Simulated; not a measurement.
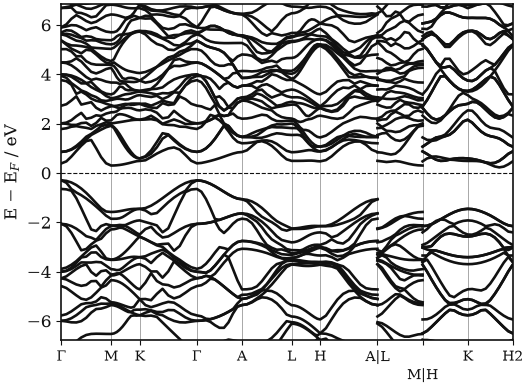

Band structure. Energies are counted from the Fermi level.

System: AlB₅Sb₆, space group P31m, 12 atoms in the cell.

```
Al B Sb
1.0
     6.63252    0.00000    0.00000
    -3.31626    5.74393    0.00000
     0.00000    0.00000    6.31325
Al B Sb
1 5 6
Cartesian
  0.0000 0.0000 0.0098
  -1.1412 1.9767 3.1590
  2.1750 3.7673 3.1590
  2.2824 0.0000 3.1590
  3.3163 1.9146 6.3098
  0.0000 3.8293 6.3098
  -1.2287 2.1281 5.4689
  2.0876 3.6158 5.4689
  2.4573 0.0000 5.4689
  3.3163 1.9146 2.3199
  0.0000 3.8293 2.3199
  0.0000 0.0000 2.6219
```

Computed with an electronic-structure code: DFT PBE, scalar-relativistic, plane waves, PAW, no spin polarisation, 6×6×4 k mesh, 420 eV cutoff, Gaussian smearing of 0.02 eV.

Question: Is there a gap? Give its size, its kind and where the band edges lie.

Answer: The material is gapped. The gap along this path is 0.53 eV and indirect, from the valence-band top at Γ to the conduction-band bottom between K and H2; the smallest direct gap is 0.69 eV, at Γ.

Question: What are the direct gaps at A, Γ and L?

Answer: The direct gaps are 1.92 eV at A, 0.69 eV at Γ and 2.74 eV at L.

Question: How much do the top valence band and the lowest conduction band disperse along the path?

Answer: The top valence band spans 2.0 eV and the lowest conduction band 1.1 eV.

The structure is an invented one, so it need not be a known or stable phase. Spin-orbit coupling is left out, which matters for Sb.

Run time: the PBE single point behind this (12 atoms in its input) took 7.6 min on one thread of Intel Xeon at 2.5 GHz (Skylake/Cascade Lake), with a peak memory of 1.3 GiB. Command: `dft run input.yaml --threads 1 --pin off --max-ram 2560MiB --backend cpu --events-out ev --progress --plain --runs-dir out`. The host was shared with other jobs. The program was a development build.
